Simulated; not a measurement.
# KCl: elastic-constant calculation

- system: KCl (2 atoms in the cell)
- method: DFT, r2SCAN, PAW with the program's default frozen-core files, scalar-relativistic; elastic constants from stresses of strained cells, no spin polarisation

The structure derives from an entry of the Crystallography Open Database. It belongs to a series of runs on one base structure; here: elastic constants by PAW. Figures and captions count atoms from 1; the log counts them from 0 in places.

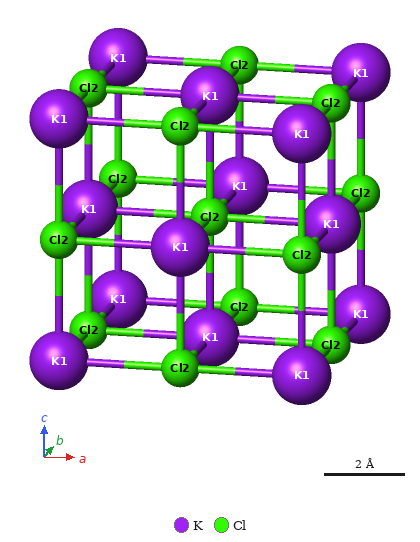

The structure as given in the input (ball-and-stick view of the cell 4 times as large as that of the calculation, set on its symmetry axes, seen slightly off an axis; atoms are numbered from 1 in the order of the input). Near neighbours in the crystal (not all of them lie inside the picture): K has 6 Cl at 3.15 Å; Cl has 6 K at 3.15 Å.

## Key numbers

| quantity | value |
| --- | --- |
| outcome | converged |
| space group (tolerance 0.01 Å) | Fm-3m (225) |
| electrons treated | 16 |
| free energy | −2630.4731 eV |
| Fermi energy | 0.434 eV |
| gap on the k-point mesh | 5.83 eV |
| pressure | 0.00 GPa |
| largest force (length of the vector) | under 0.001 eV/Å |
| hardware | 1 thread of Intel Xeon (Sapphire Rapids), 64 GiB of memory available, shared host |
| wall time | 17 s |
| peak memory | 0.59 GiB |

## Input
```yaml
crystal:
  lattice:
    - [3.14647, 3.14647, 0.0]
    - [-3.14647, 3.14647, 0.0]
    - [0.0, 3.14647, 3.14647]
  atoms:
    - { symbol: K, position: [0.0, 0.0, 0.0] }
    - { symbol: Cl, position: [0.5, 0.5, 0.0] }
kpoints:
  mp_grid: { grid: [6, 6, 6] }
scf:
  occupations: { method: fixed }
hamiltonian:
  xc: r2scan
  pseudopotentials: { kind: paw }
elastic:
  mode: relaxed_ion
  stencil: two_point
  amplitude: 0.005
```

Command:
```bash
dft run input.yaml --threads 1 --pin off --max-ram 3072MiB --backend cpu --events-out ev --progress --plain --runs-dir out
```

## What the program printed
```
Engine: dft, x86_64-unknown-linux-gnu
Pseudopotentials: kind: paw
Pseudopotential: K, paw, valence charge 9, recommended cutoff 500 eV (meta_gga), K.paw
Pseudopotential: Cl, paw, valence charge 7, recommended cutoff 500 eV (meta_gga), Cl.paw
Functional definition: r2SCAN
  parameter k0 = 0.174
  parameter k1 = 0.065
  parameter a1 = 4.9479
  exchange = r2scan_x(k0 = k0, k1 = k1, a1 = a1)
  correlation = r2scan_c
Crystal: 2 atoms, lattice volume = 62.302 Å³
Basis set: ecut = 500 eV, 1591 PW (Γ), exchange–correlation on 144×144×144 points (64 copies of the dense FFT grid, shifted against one another)
Bands: 12, of which v1, the nominal top of the filled ones, is band 8 counted from 1 (7 counted from 0)
Symmetry: 48 space group operations
Space group: Fm-3m (ITA 225), of the structure as read, at distance tolerance 4.0e-5 Å
k-points: 16 of 216
Non-local potential: K, projectors of the file, l = 0: 3, l = 1: 2, l = 2: 2
Non-local potential: Cl, projectors of the file, l = 0: 2, l = 1: 2, l = 2: 2
PAW form: soft (Blöchl's): semilocal exchange-correlation on the pseudo side does not see the compensation charge
PAW frozen core: K, regenerated for the run's functional (the file was generated under x = pbe(κ = 0.804, μ = 0.2195149727645171), c = pbe(β = 0.06672455060314922))
PAW frozen core: Cl, regenerated for the run's functional (the file was generated under x = pbe(κ = 0.804, μ = 0.2195149727645171), c = pbe(β = 0.06672455060314922))
PAW one-centre angular grid: K, 302 points (default); XC on 160 Gauss nodes
PAW one-centre angular grid: Cl, 302 points (default); XC on 160 Gauss nodes
Initial density: superposition of atomic densities (neutral atoms: chi_scale 0, normalization atom), corrected by the library's trained network
Initial wavefunctions: pseudopotential atomic-orbital guess
Functional: x = r2scan, c = r2scan; τ floored in thin density (d = 2e-4 eV/Å³)
SCF iter   1: F=—  HF=-2630.455111 eV  |F-HF|=—  |Δ(HF+E_count)|=         —  Δρ=3.85e-3  dr2=4.82e-3  dr2_τ=1.49e-3  ethr=1.77e-3  ⟨swp⟩=4.7  Hψ=1048  notcnv=0  defer=21
preconditioner: auto → none  [insulator: Δε(μ)=5.877 eV  Ē_g=16.204 eV  n_scr=14 (ndim 8)  ℏωp=17.6 eV  f_vac=0.092  ε∞_Penn≈2.2]
SCF iter   2: F=—  HF=-2630.473006 eV  |F-HF|=—  |Δ(HF+E_count)|=   1.79e-2  Δρ=1.61e-3  dr2=6.26e-4  dr2_τ=5.96e-5  ethr=3.01e-5  ⟨swp⟩=3.0  Hψ=502  notcnv=0  defer=30
SCF iter   3: F=—  HF=-2630.473106 eV  |F-HF|=—  |Δ(HF+E_count)|=   9.98e-5  Δρ=3.38e-4  dr2=2.30e-5  dr2_τ=4.60e-6  ethr=3.91e-6  ⟨swp⟩=2.8  Hψ=333  notcnv=0  defer=30
SCF iter   4: F=—  HF=-2630.473120 eV  |F-HF|=—  |Δ(HF+E_count)|=   1.46e-5  Δρ=3.85e-5  dr2=4.48e-7  dr2_τ=3.49e-7  ethr=1.44e-7  ⟨swp⟩=3.0  Hψ=351  notcnv=0  defer=28
SCF iter   5: F=—  HF=-2630.473115 eV  |F-HF|=—  |Δ(HF+E_count)|=   5.61e-6  Δρ=7.03e-6  dr2=1.96e-8  dr2_τ=4.32e-9  ethr=2.80e-9  ⟨swp⟩=2.0  Hψ=304  notcnv=0  defer=7
SCF iter   6: F=—  HF=-2630.473115 eV  |F-HF|=—  |Δ(HF+E_count)|=   1.84e-8  Δρ=2.43e-6  dr2=3.36e-9  dr2_τ=3.56e-10  ethr=1.22e-10  ⟨swp⟩=2.0  Hψ=304  notcnv=0  defer=7
SCF iter   7: F=—  HF=-2630.473115 eV  |F-HF|=—  |Δ(HF+E_count)|=  8.03e-10  Δρ=3.29e-7  dr2=4.26e-11  dr2_τ=5.55e-12  ethr=2.10e-11  ⟨swp⟩=2.0  Hψ=300  notcnv=0  defer=7
SCF iter   8: F=—  HF=-2630.473115 eV  |F-HF|=—  |Δ(HF+E_count)|=  1.73e-11  Δρ=3.80e-8  dr2=6.14e-13  dr2_τ=9.04e-14  ethr=2.67e-13 (applied; sched 1.00e-12)  ⟨swp⟩=2.0  Hψ=304  notcnv=0  defer=7
SCF iter   9: F=-2630.473115 eV  HF=-2630.473115 eV  |F-HF|=9.09e-13  |Δ(HF+E_count)|=  9.09e-13  Δρ=2.09e-9  dr2=8.15e-16  dr2_τ=5.87e-16  ethr=1.00e-12  ⟨swp⟩=6.2  Hψ=1055  notcnv=0
SCF 1 converged in 9 iterations: F = -2630.473115 eV  dr2 = 8.15e-16
  greatest PAW one-centre occupation: 0.989 electrons in one spin orbital (limit 2), on the K atom at site 0 (counted from 0), in its partial waves of l = 0
Initial density: handed on by an earlier stage of this run
Initial wavefunctions: those handed on with the density
iter 1 solved again at ethr=1.00e-12 eV; its pass at ethr=3.10e-3 eV (dr2=8.33e-15 eV) is discarded
SCF iter   1: F=—  HF=-2630.473115 eV  |F-HF|=—  |Δ(HF+E_count)|=         —  Δρ=2.05e-9  dr2=7.79e-16  dr2_τ=5.88e-16  ethr=1.00e-12  ⟨swp⟩=1.5  Hψ=1032  notcnv=0
preconditioner: auto → none  [insulator: Δε(μ)=5.826 eV  Ē_g=16.156 eV  n_scr=14 (ndim 8)  ℏωp=17.6 eV  f_vac=0.091  ε∞_Penn≈2.2]
SCF iter   2: F=-2630.473115 eV  HF=-2630.473115 eV  |F-HF|=1.82e-12  |Δ(HF+E_count)|=  2.73e-12  Δρ=1.09e-9  dr2=2.12e-16  dr2_τ=9.62e-17  ethr=1.00e-12  ⟨swp⟩=4.0  Hψ=627  notcnv=0
SCF 2 converged in 2 iterations: F = -2630.473115 eV  dr2 = 2.12e-16
Crystal: 2 atoms, lattice volume = 61.990 Å³
Basis set: ecut = 500 eV, 1551 PW (Γ), exchange–correlation on 144×144×144 points (64 copies of the dense FFT grid, shifted against one another)
Symmetry: 16 space group operations
k-points: 30 of 216
iter 1 solved again at ethr=1.62e-7 eV; its pass at ethr=3.10e-3 eV (dr2=2.60e-5 eV) is discarded
SCF iter   1: F=—  HF=-2630.472366 eV  |F-HF|=—  |Δ(HF+E_count)|=         —  Δρ=1.36e-4  dr2=2.14e-5  dr2_τ=2.99e-4  ethr=1.62e-7  ⟨swp⟩=3.0  Hψ=2398  notcnv=0  defer=51
preconditioner: auto → none  [insulator: Δε(μ)=5.845 eV  Ē_g=16.175 eV  n_scr=14 (ndim 8)  ℏωp=17.6 eV  f_vac=0.091  ε∞_Penn≈2.2]
SCF iter   2: F=—  HF=-2630.472883 eV  |F-HF|=—  |Δ(HF+E_count)|=   5.17e-4  Δρ=7.38e-5  dr2=5.05e-6  dr2_τ=2.44e-7  ethr=1.34e-7  ⟨swp⟩=2.0  Hψ=661  notcnv=0  defer=59
SCF iter   3: F=—  HF=-2630.472879 eV  |F-HF|=—  |Δ(HF+E_count)|=   3.91e-6  Δρ=3.29e-5  dr2=7.80e-7  dr2_τ=7.05e-8  ethr=3.16e-8  ⟨swp⟩=2.0  Hψ=594  notcnv=0  defer=12
SCF iter   4: F=—  HF=-2630.472881 eV  |F-HF|=—  |Δ(HF+E_count)|=   1.97e-6  Δρ=1.04e-5  dr2=8.54e-8  dr2_τ=1.77e-8  ethr=4.88e-9  ⟨swp⟩=2.0  Hψ=570  notcnv=0
SCF iter   5: F=—  HF=-2630.472881 eV  |F-HF|=—  |Δ(HF+E_count)|=   2.47e-8  Δρ=2.07e-6  dr2=1.92e-9  dr2_τ=4.71e-10  ethr=5.34e-10  ⟨swp⟩=2.0  Hψ=474  notcnv=0
SCF iter   6: F=—  HF=-2630.472881 eV  |F-HF|=—  |Δ(HF+E_count)|=   1.04e-9  Δρ=9.16e-7  dr2=2.90e-10  dr2_τ=5.48e-11  ethr=1.20e-11  ⟨swp⟩=2.1  Hψ=566  notcnv=0
SCF iter   7: F=—  HF=-2630.472881 eV  |F-HF|=—  |Δ(HF+E_count)|=  4.79e-10  Δρ=2.61e-7  dr2=2.37e-11  dr2_τ=2.63e-12  ethr=1.81e-12  ⟨swp⟩=2.1  Hψ=580  notcnv=0
SCF iter   8: F=—  HF=-2630.472881 eV  |F-HF|=—  |Δ(HF+E_count)|=  1.14e-11  Δρ=6.12e-8  dr2=1.73e-12  dr2_τ=1.73e-13  ethr=1.48e-13 (applied; sched 1.00e-12)  ⟨swp⟩=3.0  Hψ=615  notcnv=0
SCF iter   9: F=-2630.472881 eV  HF=-2630.472881 eV  |F-HF|=0.00e0  |Δ(HF+E_count)|=    0.00e0  Δρ=1.26e-8  dr2=9.79e-14  dr2_τ=8.57e-15  ethr=1.00e-12  ⟨swp⟩=3.0  Hψ=1414  notcnv=0
SCF 3 converged in 9 iterations: F = -2630.472881 eV  dr2 = 9.79e-14
Crystal: 2 atoms, lattice volume = 62.613 Å³
Basis set: ecut = 500 eV, 1615 PW (Γ), exchange–correlation on 144×144×144 points (64 copies of the dense FFT grid, shifted against one another)
iter 1 solved again at ethr=7.62e-11 eV; its pass at ethr=3.10e-3 eV (dr2=1.22e-8 eV) is discarded
SCF iter   1: F=—  HF=-2630.472896 eV  |F-HF|=—  |Δ(HF+E_count)|=         —  Δρ=1.19e-5  dr2=1.38e-8  dr2_τ=4.36e-8  ethr=7.62e-11  ⟨swp⟩=3.0  Hψ=2329  notcnv=0  defer=32
preconditioner: auto → none  [insulator: Δε(μ)=5.807 eV  Ē_g=16.145 eV  n_scr=14 (ndim 8)  ℏωp=17.6 eV  f_vac=0.092  ε∞_Penn≈2.2]
SCF iter   2: F=—  HF=-2630.472897 eV  |F-HF|=—  |Δ(HF+E_count)|=   3.93e-7  Δρ=5.90e-6  dr2=2.35e-9  dr2_τ=1.01e-8  ethr=7.62e-11  ⟨swp⟩=2.0  Hψ=600  notcnv=0  defer=32
SCF iter   3: F=—  HF=-2630.472896 eV  |F-HF|=—  |Δ(HF+E_count)|=   1.47e-7  Δρ=2.73e-6  dr2=2.66e-10  dr2_τ=2.20e-9  ethr=1.47e-11  ⟨swp⟩=2.0  Hψ=567  notcnv=0  defer=32
SCF iter   4: F=—  HF=-2630.472896 eV  |F-HF|=—  |Δ(HF+E_count)|=   2.70e-8  Δρ=3.51e-7  dr2=1.16e-11  dr2_τ=3.23e-11  ethr=1.66e-12  ⟨swp⟩=2.0  Hψ=599  notcnv=0  defer=32
SCF iter   5: F=—  HF=-2630.472896 eV  |F-HF|=—  |Δ(HF+E_count)|=  1.76e-10  Δρ=4.75e-8  dr2=3.50e-13  dr2_τ=5.61e-13  ethr=7.24e-14 (applied; sched 1.00e-12)  ⟨swp⟩=2.0  Hψ=600  notcnv=0  defer=32
SCF iter   6: F=-2630.472896 eV  HF=-2630.472896 eV  |F-HF|=0.00e0  |Δ(HF+E_count)|=  4.55e-12  Δρ=6.01e-9  dr2=6.37e-15  dr2_τ=7.80e-15  ethr=1.00e-12  ⟨swp⟩=4.0  Hψ=1157  notcnv=0
SCF 4 converged in 6 iterations: F = -2630.472896 eV  dr2 = 6.37e-15
Crystal: 2 atoms, lattice volume = 62.301 Å³
Basis set: ecut = 500 eV, 1603 PW (Γ), exchange–correlation on 144×144×144 points (64 copies of the dense FFT grid, shifted against one another)
Symmetry: 8 space group operations
k-points: 46 of 216
iter 1 solved again at ethr=1.38e-7 eV; its pass at ethr=3.10e-3 eV (dr2=2.21e-5 eV) is discarded
SCF iter   1: F=—  HF=-2630.472917 eV  |F-HF|=—  |Δ(HF+E_count)|=         —  Δρ=1.05e-4  dr2=3.99e-6  dr2_τ=9.04e-5  ethr=1.38e-7  ⟨swp⟩=3.6  Hψ=3704  notcnv=0  defer=92
preconditioner: auto → none  [insulator: Δε(μ)=5.820 eV  Ē_g=16.156 eV  n_scr=14 (ndim 8)  ℏωp=17.6 eV  f_vac=0.092  ε∞_Penn≈2.2]
SCF iter   2: F=—  HF=-2630.473076 eV  |F-HF|=—  |Δ(HF+E_count)|=   1.59e-4  Δρ=4.77e-5  dr2=8.94e-7  dr2_τ=7.42e-8  ethr=2.49e-8  ⟨swp⟩=2.0  Hψ=1012  notcnv=0  defer=92
SCF iter   3: F=—  HF=-2630.473080 eV  |F-HF|=—  |Δ(HF+E_count)|=   3.68e-6  Δρ=1.06e-5  dr2=3.34e-8  dr2_τ=4.88e-9  ethr=5.59e-9  ⟨swp⟩=2.4  Hψ=845  notcnv=0  defer=8
SCF iter   4: F=—  HF=-2630.473080 eV  |F-HF|=—  |Δ(HF+E_count)|=   1.59e-7  Δρ=5.73e-6  dr2=8.15e-9  dr2_τ=8.71e-10  ethr=2.09e-10  ⟨swp⟩=2.0  Hψ=920  notcnv=0  defer=8
SCF iter   5: F=—  HF=-2630.473080 eV  |F-HF|=—  |Δ(HF+E_count)|=   1.60e-8  Δρ=2.35e-6  dr2=1.58e-9  dr2_τ=1.80e-10  ethr=5.09e-11  ⟨swp⟩=2.5  Hψ=896  notcnv=0  defer=8
SCF iter   6: F=—  HF=-2630.473080 eV  |F-HF|=—  |Δ(HF+E_count)|=   2.89e-9  Δρ=2.53e-7  dr2=1.63e-11  dr2_τ=4.18e-12  ethr=9.87e-12  ⟨swp⟩=2.0  Hψ=920  notcnv=0  defer=8
SCF iter   7: F=—  HF=-2630.473080 eV  |F-HF|=—  |Δ(HF+E_count)|=  3.64e-11  Δρ=9.67e-8  dr2=2.27e-12  dr2_τ=5.17e-13  ethr=1.02e-13 (applied; sched 1.00e-12)  ⟨swp⟩=2.1  Hψ=903  notcnv=0  defer=8
SCF iter   8: F=—  HF=-2630.473080 eV  |F-HF|=—  |Δ(HF+E_count)|=  9.55e-12  Δρ=2.07e-8  dr2=1.00e-13  dr2_τ=1.84e-14  ethr=1.42e-14 (applied; sched 1.00e-12)  ⟨swp⟩=2.0  Hψ=920  notcnv=0  defer=8
SCF iter   9: F=-2630.473080 eV  HF=-2630.473080 eV  |F-HF|=4.55e-13  |Δ(HF+E_count)|=  9.09e-13  Δρ=1.71e-9  dr2=9.10e-16  dr2_τ=1.10e-16  ethr=1.00e-12  ⟨swp⟩=4.0  Hψ=1788  notcnv=0
SCF 5 converged in 9 iterations: F = -2630.473080 eV  dr2 = 9.10e-16
iter 1 solved again at ethr=4.30e-12 eV; its pass at ethr=3.10e-3 eV (dr2=6.87e-10 eV) is discarded
SCF iter   1: F=—  HF=-2630.473080 eV  |F-HF|=—  |Δ(HF+E_count)|=         —  Δρ=4.73e-6  dr2=7.32e-10  dr2_τ=3.47e-9  ethr=4.30e-12  ⟨swp⟩=3.0  Hψ=3644  notcnv=0  defer=50
preconditioner: auto → none  [insulator: Δε(μ)=5.821 eV  Ē_g=16.156 eV  n_scr=14 (ndim 8)  ℏωp=17.6 eV  f_vac=0.092  ε∞_Penn≈2.2]
SCF iter   2: F=—  HF=-2630.473080 eV  |F-HF|=—  |Δ(HF+E_count)|=   1.58e-7  Δρ=2.35e-6  dr2=2.03e-10  dr2_τ=1.56e-9  ethr=4.30e-12  ⟨swp⟩=2.0  Hψ=920  notcnv=0  defer=50
SCF iter   3: F=—  HF=-2630.473080 eV  |F-HF|=—  |Δ(HF+E_count)|=   1.70e-8  Δρ=8.11e-7  dr2=3.08e-11  dr2_τ=1.82e-10  ethr=1.27e-12  ⟨swp⟩=2.0  Hψ=874  notcnv=0  defer=50
SCF iter   4: F=—  HF=-2630.473080 eV  |F-HF|=—  |Δ(HF+E_count)|=   2.08e-9  Δρ=1.12e-7  dr2=2.86e-12  dr2_τ=2.63e-12  ethr=1.92e-13 (applied; sched 1.00e-12)  ⟨swp⟩=2.0  Hψ=874  notcnv=0  defer=50
SCF iter   5: F=—  HF=-2630.473080 eV  |F-HF|=—  |Δ(HF+E_count)|=  1.46e-11  Δρ=2.54e-8  dr2=3.83e-13  dr2_τ=8.05e-14  ethr=1.79e-14 (applied; sched 1.00e-12)  ⟨swp⟩=2.0  Hψ=920  notcnv=0  defer=50
SCF iter   6: F=-2630.473080 eV  HF=-2630.473080 eV  |F-HF|=9.09e-13  |Δ(HF+E_count)|=  4.55e-13  Δρ=2.68e-9  dr2=1.51e-15  dr2_τ=1.26e-15  ethr=1.00e-12  ⟨swp⟩=4.0  Hψ=1794  notcnv=0
SCF 6 converged in 6 iterations: F = -2630.473080 eV  dr2 = 1.51e-15
SCF converged after 2 iterations
Free energy (F): -2630.473115 eV
Harris-Foulkes:  -2630.473115 eV  (|F-HF|=1.82e-12)
Internal energy: -2630.473115 eV  (E = F + TS)
E sigma→0 (E₀):  -2630.473115 eV
Fermi energy:    0.434041 eV
--- Per-component energies (eV) ---
  E_band       = -142.736895
  E_kinetic    = 415.666586
  E_local      = -833.670990  (includes V_loc(G=0)·N_el)
  E_nonlocal   = 40.797792
  E_hartree    = 279.408774
  E_xc         = -238.876147
  E_vxc        = -322.311123  (∫ρ·V_xc dr)
  E_paw        = -1454.445927  (= ΣΔE_a)
  E_vpaw       = -20.489296  (= ΣTr[D̂ρ^β])
  E_aug_tail   = 0.000035  (compensation charges beyond the density's cutoff)
  E_vtau       = 18.452553  (kinetic-family band-sum trace: ∫τ·v_τ [+ j·A + Jᵃ·Aᵃ] dr)
  E_ewald      = -839.020646
  E_core_change = -0.332592  (= ΣΔE_core)
  E_smearing   = -0.000000  (= −TS)
  E_closure    = 0.000000  (closes the sum)
  Σ components = -2630.473115   (vs F -2630.473115, Δ=0.00e0)
--- Forces (eV/Å), atoms counted from 1 ---
  atom   1  K     -0.00000000    -0.00000000     0.00000000
  atom   2  Cl    -0.00000000    -0.00000000    -0.00000000
  max |Σ_I F_I| component: 5.00e-30 eV/Å
--- Stress (GPa, compression-positive) ---
        0.001196       0.000000       0.000000
       -0.000000       0.001196       0.000000
        0.000000      -0.000000       0.001196
  P = ⅓ Tr σ = 0.0012 GPa (0.012 kbar)
--- Band table (eV; the first three rows and the last of 16) ---
  k-point 0: bands = ["-27.7615", "-12.2287", "-10.4525", "-10.4525", "-10.4525", "0.4340", "0.4340", "0.4340", "6.2598", "9.4478", "9.4478", "9.4478"]
  k-point 1: bands = ["-27.7580", "-12.2653", "-10.4662", "-10.4662", "-10.3872", "0.0312", "0.3642", "0.3642", "7.0397", "8.7266", "10.1760", "10.1760"]
  k-point 2: bands = ["-27.7513", "-12.2202", "-10.4941", "-10.4941", "-10.4526", "-0.2737", "0.2526", "0.2526", "7.8030", "8.5187", "11.1897", "11.8134"]
  k-point 15: bands = ["-27.7486", "-12.2585", "-10.5287", "-10.5112", "-10.3530", "-0.2755", "-0.0066", "0.0800", "8.9298", "9.1863", "11.0475", "11.2789"]
--- Elastic constants: 2 strain directions × 2 members + reference (group order 48) ---
  dense FFT box of the reference and of every strained cell: 36×36×36
  strains applied: 11, 23; error gains: componentwise 1.00 (the most a stress slope's error grows in a printed constant), spectral 1.73 (1 for all six strains in a standard setting)
  C = ∂σ_k/∂η_j (tension-positive GPa; Voigt order 11 22 33 23 13 12):
        45.934      5.780      5.780      0.000      0.000     -0.000
         5.780     45.934      5.780      0.000      0.000     -0.000
         5.780      5.780     45.934      0.000      0.000     -0.000
         0.000     -0.000     -0.000      6.499     -0.000     -0.000
        -0.000     -0.000      0.000     -0.000      6.499      0.000
         0.000     -0.000      0.000      0.000     -0.000      6.499
  reference stress σ⁰ (GPa):     -0.001     -0.001     -0.001     -0.000     -0.000      0.000
  C* (energy form; C + prestress term) asymmetry max|C*_kj − C*_jk| = 1.776e-15 GPa — a small one proves nothing (zero by symmetry where the batch's group is 432, −43m or m−3m); a large one is finite-difference/SCF noise where every solve meets its electron count
  moduli (Voigt/Reuss/Hill, GPa): K = 19.16/19.16/19.16   G = 11.93/8.91/10.42   E = 26.46   ν = 0.270
  mechanically stable: yes (min eigenvalue of sym C = 6.50 GPa)
  strain η (Voigt 11):  stress-route row diagonal C_11 = 45.93 GPa, energy-path curvature d²(F+E_count+ΔE)/dδ²/Ω₀ = 45.92 GPa
         δ    σ_11 (GPa)             F (eV)   n_scf  n_hpsi   n_pw
    -5.000e-3      -0.2390       -2630.4728807       9    8292   1588   relax 0 steps, max|allowed force component| 1.97e-30 eV/Å
     5.000e-3       0.2203       -2630.4728964       6    6266   1615   relax 0 steps, max|allowed force component| 3.54e-29 eV/Å
  strain η (Voigt 23):  stress-route row diagonal C_44 = 6.50 GPa, energy-path curvature d²(F+E_count+ΔE)/dδ²/Ω₀ = 6.50 GPa
         δ    σ_23 (GPa)             F (eV)   n_scf  n_hpsi   n_pw
    -5.000e-3      -0.0325       -2630.4730803       9   12550   1603   relax 0 steps, max|allowed force component| 4.57e-30 eV/Å
     5.000e-3       0.0325       -2630.4730803       6    9668   1603   relax 0 steps, max|allowed force component| 1.38e-30 eV/Å
```

## File elastic.tsv
```
# convention: tension-positive GPa; Voigt order 11 22 33 23 13 12; engineering shear strains; stresses and constants hold the Pulay correction, whose part of sigma0, of c and of each member's stress the lines and columns named pulay_correction_..._gpa give (of
# sigma0_gpa = -1.1955598872e-3 -1.1955598872e-3 -1.1955598872e-3 -1.3896667098e-16 -1.5633750486e-16 2.3740139626e-16
# pulay_correction_sigma0_gpa = -1.1577093419e-2 -1.1577093419e-2 -1.1577093419e-2 -7.0682103975e-22 -7.0682103975e-22 -1.4136420795e-21
# c_energy_asymmetry_gpa = 1.7763568394e-15
# group_order = 48
# error_gain_componentwise = 1.0000000000e0	error_gain_spectral = 1.7320508076e0
# k_voigt_gpa = 1.9164827118e1	k_reuss_gpa = 1.9164827118e1	k_hill_gpa = 1.9164827118e1
# g_voigt_gpa = 1.1929772814e1	g_reuss_gpa = 8.9085265289e0	g_hill_gpa = 1.0419149671e1
# youngs_gpa = 2.6462004643e1	poisson = 2.6987352508e-1
# min_eigenvalue_gpa = 6.4985472409e0	stable = true
# k	c_k1_gpa	c_k2_gpa	c_k3_gpa	c_k4_gpa	c_k5_gpa	c_k6_gpa	c_energy_k1_gpa	c_energy_k2_gpa	c_energy_k3_gpa	c_energy_k4_gpa	c_energy_k5_gpa	c_energy_k6_gpa	pulay_correction_c_k1_gpa	pulay_correction_c_k2_gpa	pulay_correction_c_k3_gpa	pulay_correction_c_k4_gpa	pu
```

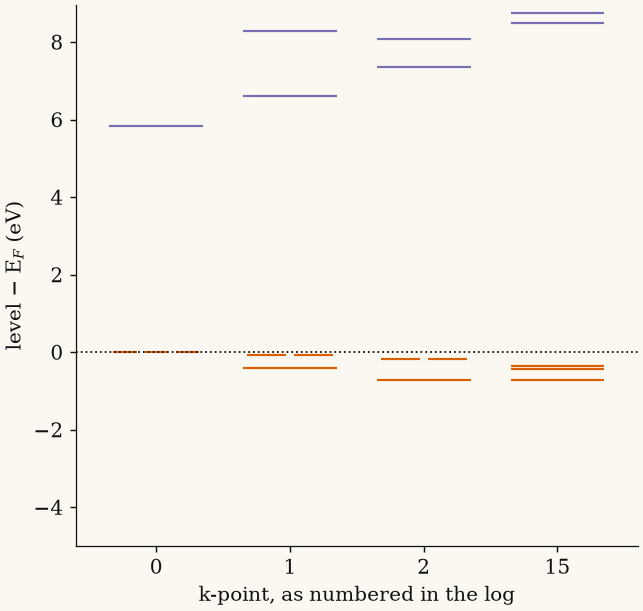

Kohn–Sham levels near the Fermi level (dotted) at the few k-points that the log prints; levels within 0.02 eV of each other stand side by side. Among these points the highest filled and lowest empty levels are 5.83 eV apart, which is the gap on the mesh.
